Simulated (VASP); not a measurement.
# SrCl2 with r2SCAN: from relaxation to properties, part 3 of 4

Aim: relax SrCl2, then compute properties on the relaxed cell. The start is a cell from a database of measured crystal structures.

VASP 6.6.1; r2SCAN; plane waves and PAW (Sr_sv, Cl).

So far, gap on the k-mesh (eV): step 2 (full relaxation (r2SCAN)) 5.97; step 5 (total and projected DOS (r2SCAN)) 5.93; step 6 (volume scan with r2SCAN) 6.06.

**7. Volume scan with r2SCAN (run 2)**

INCAR reads:

```
SYSTEM = SrCl2
PREC = Accurate
ENCUT = 400
EDIFF = 1E-06
NELM = 100
ISMEAR = 0
SIGMA = 0.05
LREAL = .FALSE.
ALGO = Normal
METAGGA = R2SCAN
LASPH = .TRUE.
NBANDS = 18
LORBIT = 11
LWAVE = .FALSE.
LCHARG = .FALSE.
KPAR = 2
ISIF = 2
```

POSCAR reads:

```
SrCl2
1.0
    0.0000000000      3.4499599299      3.4499599299
    3.4499599299      0.0000000000      3.4499599299
    3.4499599299      3.4499599299      0.0000000000
Sr Cl
1 2
Direct
    0.0000000000      0.0000000000      0.0000000000
    0.2500000000      0.2500000000      0.2500000000
    0.7500000000      0.7500000000      0.7500000000
```

KPOINTS reads:

```
Automatic mesh
0
Gamma
7 7 7
0 0 0
```

Potentials, in the order of the species: Sr_sv and Cl (PBE family, release 64).

Command:

```console
mpirun -np 2 vasp_std
```

Output:

```text
[... set-up lines as in an earlier step ...]
 entering main loop
       N       E                     dE             d eps       ncg     rms          rms(c)
DAV:   1     0.999348006222E+02    0.99935E+02   -0.10252E+04   720   0.100E+03
DAV:   2    -0.346907635432E+02   -0.13463E+03   -0.13167E+03   942   0.216E+02
DAV:   3    -0.423551758812E+02   -0.76644E+01   -0.76422E+01  1060   0.533E+01
DAV:   4    -0.425603611081E+02   -0.20519E+00   -0.20452E+00  1114   0.769E+00
DAV:   5    -0.425637957993E+02   -0.34347E-02   -0.34335E-02  1050   0.934E-01    0.126E+01
DAV:   6    -0.356834969433E+02    0.68803E+01   -0.22165E+00  1142   0.962E+00    0.753E+00
DAV:   7    -0.356580057824E+02    0.25491E-01   -0.58173E-01   968   0.497E+00    0.268E+00
DAV:   8    -0.356676913059E+02   -0.96855E-02   -0.37843E-02   912   0.144E+00    0.925E-01
DAV:   9    -0.356672014408E+02    0.48987E-03   -0.13282E-02   864   0.658E-01    0.239E-01
DAV:  10    -0.356675652686E+02   -0.36383E-03   -0.55510E-04  1020   0.148E-01    0.930E-02
DAV:  11    -0.356679415992E+02   -0.37633E-03   -0.30699E-04   796   0.130E-01    0.474E-02
DAV:  12    -0.356679519432E+02   -0.10344E-04   -0.91971E-06  1148   0.223E-02    0.891E-03
DAV:  13    -0.356679568348E+02   -0.48915E-05   -0.48560E-06   804   0.156E-02    0.396E-03
DAV:  14    -0.356679567337E+02    0.10109E-06   -0.18677E-07   898   0.325E-03
   1 F= -.35667957E+02 E0= -.35667957E+02  d E =-.257060E-12
```

Wall time 65 s (2 MPI ranks of AMD EPYC 7R43, shared host); peak memory 0.29 GiB; 2.1 min of CPU time.

From OUTCAR (step 7):

```text
   ENCUT  =  400.0 eV  29.40 Ry    5.42 a.u.   7.96  7.96  7.96*2*pi/ulx,y,z

   NELECT =      24.0000    total number of electrons

 E-fermi :   0.2018

 k-point     1 :       0.0000    0.0000    0.0000
  band No.  band energies     occupation
    ...
      8      -2.2666      2.00000
      9      -2.2666      2.00000
     10      -0.3575      2.00000
     11      -0.3575      2.00000
     12      -0.3575      2.00000
     13       6.0938      0.00000
     14       6.6756      0.00000
     15       6.6756      0.00000
     16       9.6832      0.00000
     17       9.6832      0.00000
    ...

  Total        0.8709482      0.8709482      0.8709482     -0.0000000      0.0000000      0.0000000
  in kB       16.9914629     16.9914629     16.9914629     -0.0000000      0.0000000      0.0000000
  external PRESSURE =      16.9914629 kB  Pullay stress =       0.0000000 kB

 POSITION                                       TOTAL-FORCE (eV/Angst)
 -----------------------------------------------------------------------------------
      0.00000      0.00000      0.00000         0.000000      0.000000      0.000000
      1.72498      1.72498      1.72498        -0.000000      0.000000      0.000000
      5.17494      5.17494      5.17494         0.000000     -0.000000     -0.000000
 -----------------------------------------------------------------------------------
    total drift:                                0.000000     -0.000000      0.000000

  FREE ENERGIE OF THE ION-ELECTRON SYSTEM (eV)
  ---------------------------------------------------
  free  energy   TOTEN  =       -35.6679567337 eV

  energy  without entropy=      -35.6679567337  energy(sigma->0) =      -35.66795673

[... 4 parts as in an earlier step ...]

[... 12 further parts left out ...]
```

Numbers from this step:

| Property | Result |
| --- | --- |
| free energy (TOTEN) | -35.67 eV |
| Fermi energy | 0.2018 eV |
| pressure | 1.699 GPa |
| gap on the k-mesh | 6.075 eV |
| least direct gap on the k-mesh | 6.184 eV |

The pressure falls from 2.70 to 1.70 GPa.

The run ends at a pressure of 1.70 GPa.

**8. Volume scan with r2SCAN (run 3)**

INCAR is that of step 7.

POSCAR reads:

```
SrCl2
1.0
    0.0000000000      3.4737535089      3.4737535089
    3.4737535089      0.0000000000      3.4737535089
    3.4737535089      3.4737535089      0.0000000000
Sr Cl
1 2
Direct
    0.0000000000      0.0000000000      0.0000000000
    0.2500000000      0.2500000000      0.2500000000
    0.7500000000      0.7500000000      0.7500000000
```

KPOINTS is that of step 7.

Command:

```console
mpirun -np 2 vasp_std
```

Output:

```text
[... set-up lines as in an earlier step ...]
 entering main loop
       N       E                     dE             d eps       ncg     rms          rms(c)
DAV:   1     0.100605299704E+03    0.10061E+03   -0.10224E+04   720   0.100E+03
DAV:   2    -0.345405082839E+02   -0.13515E+03   -0.13095E+03   952   0.218E+02
DAV:   3    -0.423061394530E+02   -0.77656E+01   -0.77418E+01   984   0.534E+01
DAV:   4    -0.425613467262E+02   -0.25521E+00   -0.25447E+00  1158   0.836E+00
[...]
DAV:  12    -0.356822444329E+02   -0.10680E-04   -0.84499E-06  1136   0.205E-02    0.882E-03
DAV:  13    -0.356822493685E+02   -0.49357E-05   -0.48424E-06   828   0.150E-02    0.380E-03
DAV:  14    -0.356822493258E+02    0.42783E-07   -0.15100E-07   886   0.276E-03
   1 F= -.35682249E+02 E0= -.35682249E+02  d E =-.517853E-14
```

Run time: 80 s. Hardware: 2 MPI ranks; peak memory 0.3 GiB; 2.5 min of CPU time.

From OUTCAR (step 8):

```text
  Total        0.4214027      0.4214027      0.4214027     -0.0000000      0.0000000      0.0000000
  in kB        8.0534304      8.0534304      8.0534304     -0.0000000      0.0000000      0.0000000
  external PRESSURE =       8.0534304 kB  Pullay stress =       0.0000000 kB

 POSITION                                       TOTAL-FORCE (eV/Angst)
 -----------------------------------------------------------------------------------
      0.00000      0.00000      0.00000         0.000000     -0.000000      0.000000
      1.73688      1.73688      1.73688         0.000000      0.000000     -0.000000
      5.21063      5.21063      5.21063        -0.000000     -0.000000     -0.000000
 -----------------------------------------------------------------------------------
    total drift:                                0.000000     -0.000000      0.000000

  FREE ENERGIE OF THE ION-ELECTRON SYSTEM (eV)
  ---------------------------------------------------
  free  energy   TOTEN  =       -35.6822493258 eV

  energy  without entropy=      -35.6822493258  energy(sigma->0) =      -35.68224933

[... 1 part as in an earlier step ...]

[... 2 further parts left out ...]
[key lines of the parts left out:]
E-fermi :   0.0831
```

The pressure falls from 1.70 to 0.81 GPa.

The run ends at a pressure of 0.81 GPa.

**9. Volume scan with r2SCAN (run 4)**

INCAR is that of step 8.

POSCAR reads:

```
SrCl2
1.0
    0.0000000000      3.4972255284      3.4972255284
    3.4972255284      0.0000000000      3.4972255284
    3.4972255284      3.4972255284      0.0000000000
Sr Cl
1 2
Direct
    0.0000000000      0.0000000000      0.0000000000
    0.2500000000      0.2500000000      0.2500000000
    0.7500000000      0.7500000000      0.7500000000
```

KPOINTS is that of step 8.

Command:

```console
mpirun -np 2 vasp_std
```

Output:

```text
[... set-up lines as in an earlier step ...]
 entering main loop
       N       E                     dE             d eps       ncg     rms          rms(c)
DAV:   1     0.982123363959E+02    0.98212E+02   -0.99701E+03   720   0.983E+02
[... 6 cycles as in an earlier step ...]
DAV:   8    -0.356863547980E+02   -0.10014E-01   -0.34934E-02   952   0.140E+00    0.925E-01
DAV:   9    -0.356868999003E+02   -0.54510E-03   -0.12324E-02   838   0.638E-01    0.226E-01
[... 4 cycles as in an earlier step ...]
DAV:  14    -0.356877188139E+02    0.43418E-07   -0.14899E-07   904   0.268E-03
   1 F= -.35687719E+02 E0= -.35687719E+02  d E =-.611880E-18
```

The job ended after 80 s (2 MPI ranks; peak memory 0.29 GiB).

OUTCAR, selected parts (step 9):

```text
  Total        0.0026687      0.0026687      0.0026687     -0.0000000     -0.0000000     -0.0000000
  in kB        0.0499821      0.0499821      0.0499821     -0.0000000     -0.0000000     -0.0000000
  external PRESSURE =       0.0499821 kB  Pullay stress =       0.0000000 kB

 POSITION                                       TOTAL-FORCE (eV/Angst)
 -----------------------------------------------------------------------------------
      0.00000      0.00000      0.00000         0.000000      0.000000      0.000000
      1.74861      1.74861      1.74861        -0.000000     -0.000000     -0.000000
      5.24584      5.24584      5.24584         0.000000      0.000000      0.000000
 -----------------------------------------------------------------------------------
    total drift:                                0.000000     -0.000000      0.000000

[... 4 parts as in an earlier step ...]

[... 1 further part left out ...]
[key lines of the parts left out:]
E-fermi :  -0.0080
```

The pressure falls from 0.81 to 0.00 GPa.

The run ends at a pressure of 0.00 GPa.

**10. Volume scan with r2SCAN (run 5)**

INCAR is that of step 9.

POSCAR reads:

```
SrCl2
1.0
    0.0000000000      3.5203866373      3.5203866373
    3.5203866373      0.0000000000      3.5203866373
    3.5203866373      3.5203866373      0.0000000000
Sr Cl
1 2
Direct
    0.0000000000      0.0000000000      0.0000000000
    0.2500000000      0.2500000000      0.2500000000
    0.7500000000      0.7500000000      0.7500000000
```

KPOINTS is that of step 9.

Command:

```console
mpirun -np 2 vasp_std
```

Output:

```text
[... set-up lines as in an earlier step ...]
 entering main loop
       N       E                     dE             d eps       ncg     rms          rms(c)
DAV:   1     0.101238187315E+03    0.10124E+03   -0.10157E+04   720   0.988E+02
DAV:   2    -0.342639401887E+02   -0.13550E+03   -0.13280E+03   956   0.218E+02
DAV:   3    -0.422849559013E+02   -0.80210E+01   -0.79941E+01   998   0.537E+01
DAV:   4    -0.425450082355E+02   -0.26005E+00   -0.25926E+00  1182   0.830E+00
[...]
DAV:  12    -0.356850109862E+02   -0.12246E-04   -0.83102E-06  1156   0.178E-02    0.832E-03
DAV:  13    -0.356850162165E+02   -0.52304E-05   -0.50098E-06   818   0.146E-02    0.265E-03
DAV:  14    -0.356850160973E+02    0.11920E-06   -0.14741E-07   876   0.259E-03
   1 F= -.35685016E+02 E0= -.35685016E+02  d E =-.144182E-22
```

Elapsed: 83 s, on 2 MPI ranks; peak memory 0.3 GiB.

Parts of OUTCAR (step 10):

```text
  Total       -0.3874731     -0.3874731     -0.3874731      0.0000000      0.0000000     -0.0000000
  in kB       -7.1146086     -7.1146086     -7.1146086      0.0000000      0.0000000     -0.0000000
  external PRESSURE =      -7.1146086 kB  Pullay stress =       0.0000000 kB

 POSITION                                       TOTAL-FORCE (eV/Angst)
 -----------------------------------------------------------------------------------
      0.00000      0.00000      0.00000        -0.000000      0.000000     -0.000000
      1.76019      1.76019      1.76019        -0.000000     -0.000000     -0.000000
      5.28058      5.28058      5.28058         0.000000      0.000000      0.000000
 -----------------------------------------------------------------------------------
    total drift:                                0.000000     -0.000000      0.000000

  FREE ENERGIE OF THE ION-ELECTRON SYSTEM (eV)
  ---------------------------------------------------
  free  energy   TOTEN  =       -35.6850160973 eV

  energy  without entropy=      -35.6850160973  energy(sigma->0) =      -35.68501610

[... 1 part as in an earlier step ...]

[... 2 further parts left out ...]
[key lines of the parts left out:]
E-fermi :  -0.0921
```

The pressure falls from 0.00 to -0.71 GPa.

The run ends at a pressure of -0.71 GPa.

**11. Volume scan with r2SCAN (run 6)**

INCAR is that of step 10.

POSCAR reads:

```
SrCl2
1.0
    0.0000000000      3.5432469314      3.5432469314
    3.5432469314      0.0000000000      3.5432469314
    3.5432469314      3.5432469314      0.0000000000
Sr Cl
1 2
Direct
    0.0000000000      0.0000000000      0.0000000000
    0.2500000000      0.2500000000      0.2500000000
    0.7500000000      0.7500000000      0.7500000000
```

KPOINTS is that of step 10.

Command:

```console
mpirun -np 2 vasp_std
```

Output:

```text
[... set-up lines as in an earlier step ...]
 entering main loop
       N       E                     dE             d eps       ncg     rms          rms(c)
DAV:   1     0.101270581750E+03    0.10127E+03   -0.99985E+03   720   0.982E+02
DAV:   2    -0.336501435239E+02   -0.13492E+03   -0.13232E+03   956   0.214E+02
DAV:   3    -0.422453472715E+02   -0.85952E+01   -0.85686E+01   984   0.553E+01
DAV:   4    -0.425252879462E+02   -0.27994E+00   -0.27893E+00  1164   0.878E+00
[...]
DAV:  12    -0.356748097260E+02   -0.14130E-04   -0.92916E-06  1128   0.178E-02    0.812E-03
DAV:  13    -0.356748150052E+02   -0.52792E-05   -0.48909E-06   840   0.140E-02    0.236E-03
DAV:  14    -0.356748147363E+02    0.26895E-06   -0.16907E-07   904   0.264E-03
   1 F= -.35674815E+02 E0= -.35674815E+02  d E =-.378696E-11
```

Elapsed: 2.6 min, on 2 MPI ranks; peak memory 0.36 GiB.

Parts of OUTCAR (step 11):

```text
  Total       -0.7493953     -0.7493953     -0.7493953     -0.0000000      0.0000000      0.0000000
  in kB      -13.4954469    -13.4954469    -13.4954469     -0.0000000      0.0000000      0.0000000
  external PRESSURE =     -13.4954469 kB  Pullay stress =       0.0000000 kB

 POSITION                                       TOTAL-FORCE (eV/Angst)
 -----------------------------------------------------------------------------------
      0.00000      0.00000      0.00000        -0.000000     -0.000000     -0.000000
      1.77162      1.77162      1.77162         0.000000      0.000000      0.000000
      5.31487      5.31487      5.31487         0.000000     -0.000000     -0.000000
 -----------------------------------------------------------------------------------
    total drift:                                0.000000      0.000000      0.000000

  FREE ENERGIE OF THE ION-ELECTRON SYSTEM (eV)
  ---------------------------------------------------
  free  energy   TOTEN  =       -35.6748147363 eV

  energy  without entropy=      -35.6748147363  energy(sigma->0) =      -35.67481474

[... 1 part as in an earlier step ...]

[... 2 further parts left out ...]
[key lines of the parts left out:]
E-fermi :  -0.3309
```

The pressure falls from -0.71 to -1.35 GPa.

The run ends at a pressure of -1.35 GPa.

**12. Volume scan with r2SCAN (run 7)**

A prediction first. A parabola through the 6 pressures of evenly scaled cells so far, P = 0.00 -38.0 t +90 t² GPa with t = ln(V/V₁) and V₁ the volume at scale 1, gives -1.90 GPa at t = +0.0583.

INCAR is that of step 11.

POSCAR reads:

```
SrCl2
1.0
    0.0000000000      3.5658159917      3.5658159917
    3.5658159917      0.0000000000      3.5658159917
    3.5658159917      3.5658159917      0.0000000000
Sr Cl
1 2
Direct
    0.0000000000      0.0000000000      0.0000000000
    0.2500000000      0.2500000000      0.2500000000
    0.7500000000      0.7500000000      0.7500000000
```

KPOINTS is that of step 11.

Command:

```console
mpirun -np 2 vasp_std
```

Output:

```text
[... set-up lines as in an earlier step ...]
 entering main loop
       N       E                     dE             d eps       ncg     rms          rms(c)
DAV:   1     0.102868095544E+03    0.10287E+03   -0.10149E+04   720   0.988E+02
DAV:   2    -0.339894900022E+02   -0.13686E+03   -0.13293E+03   950   0.217E+02
DAV:   3    -0.422113795589E+02   -0.82219E+01   -0.81988E+01   966   0.546E+01
DAV:   4    -0.425029910116E+02   -0.29161E+00   -0.29096E+00  1172   0.909E+00
[...]
DAV:  12    -0.356583802211E+02   -0.15440E-04   -0.10671E-05  1142   0.188E-02    0.808E-03
DAV:  13    -0.356583854878E+02   -0.52668E-05   -0.48081E-06   828   0.135E-02    0.242E-03
DAV:  14    -0.356583851781E+02    0.30972E-06   -0.18119E-07   894   0.264E-03
   1 F= -.35658385E+02 E0= -.35658385E+02  d E =-.628491E-15
```

Run time: 3.2 min. Hardware: 2 MPI ranks; peak memory 0.32 GiB.

From OUTCAR (step 12):

```text
  Total       -1.0881197     -1.0881197     -1.0881197      0.0000000     -0.0000000      0.0000000
  in kB      -19.2256246    -19.2256246    -19.2256246      0.0000000     -0.0000000      0.0000000
  external PRESSURE =     -19.2256246 kB  Pullay stress =       0.0000000 kB

 POSITION                                       TOTAL-FORCE (eV/Angst)
 -----------------------------------------------------------------------------------
      0.00000      0.00000      0.00000         0.000000     -0.000000     -0.000000
      1.78291      1.78291      1.78291         0.000000      0.000000     -0.000000
      5.34872      5.34872      5.34872        -0.000000     -0.000000      0.000000
 -----------------------------------------------------------------------------------
    total drift:                                0.000000      0.000000      0.000000

  FREE ENERGIE OF THE ION-ELECTRON SYSTEM (eV)
  ---------------------------------------------------
  free  energy   TOTEN  =       -35.6583851781 eV

  energy  without entropy=      -35.6583851781  energy(sigma->0) =      -35.65838518

[... 1 part as in an earlier step ...]

[... 2 further parts left out ...]
[key lines of the parts left out:]
E-fermi :  -0.4014
```

The pressure falls from -1.35 to -1.92 GPa. The parabola predicted -1.90 GPa, +0.02 GPa off.

**13. Comparing the runs**

Times are for 2 MPI ranks of AMD EPYC 7R43, shared host. The series side by side:

```tsv
no.	volume scale	energy above the lowest point (meV/atom)	pressure (GPa)	gap on the k-mesh (eV)	time	memory (GiB)
1	0.94	14.77	2.699	6.063	75 s	0.3
2	0.96	6.59	1.699	6.075	65 s	0.29
3	0.98	1.82	0.8053	6.047	80 s	0.3
4	1	0	0.004998	5.970	80 s	0.29
5	1.02	0.9	-0.7115	5.894	83 s	0.3
6	1.04	4.3	-1.350	5.821	2.6 min	0.36
7	1.06	9.78	-1.923	5.751	3.2 min	0.32
```

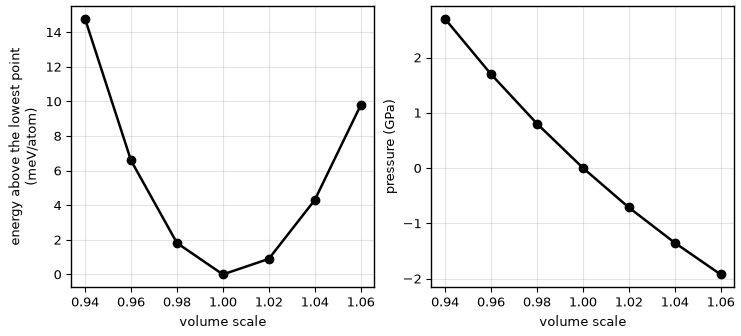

The series as plots.

**14. Fit for r2SCAN**

This step: Birch-Murnaghan fit, r2SCAN; plane waves and PAW (VASP 6.6.1).

Derived from the runs above.

This step gave:

```yaml
pressure_derivative_of_the_bulk_modulus: 4.465
r_m_s_error_of_the_fit: 1.98e-5 eV/atom
minimum_inside_the_sampled_range: yes
bulk_modulus: 37.46 GPa
equilibrium_volume_of_the_fit: 28.60 Å³/atom
```

The energy above the fitted minimum by volume:

```tsv
volume (Å³/atom)	energy above the fitted minimum (eV/atom)
26.80	0.0148
27.37	0.00660
27.95	0.00184
28.52	1.8e-5
29.09	9.2e-4
29.66	0.00432
30.23	0.00980
```

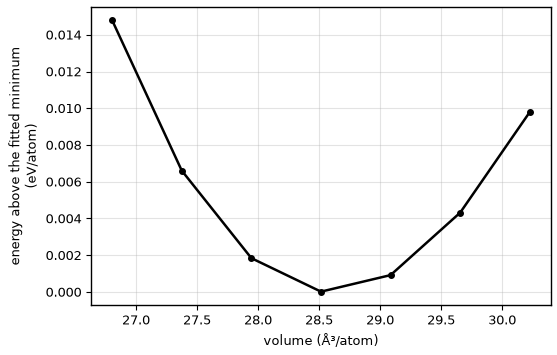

Energy above the fitted minimum, plotted against volume.

The fitted volume lies +0.29 % from the relaxed one. At a finite cutoff and mesh the minimum of the energy and the zero of the stress don't quite coincide, and the relaxation stops at a threshold.

(Continued in part 4 of 4.)

[Lines on the potential files, build, host, timing and source positions are cut from VASP's logs without a mark.]

[Logs are printed without paths, hosts, clocks, repeated set-up lines and the standing remarks that a program may print on its own settings, such as how far it seeks lower states.]

[Hosts, paths, dates, database ids (printed as entryN), source tags and the programs' standing remarks are cut or masked in the printed files.]

[A measured line is paired with the nearest computed mode of its activity, which favours agreement.]

[In band tables of VASP the shares of atoms and orbitals are scaled to a sum of 1 inside the atoms' spheres.]
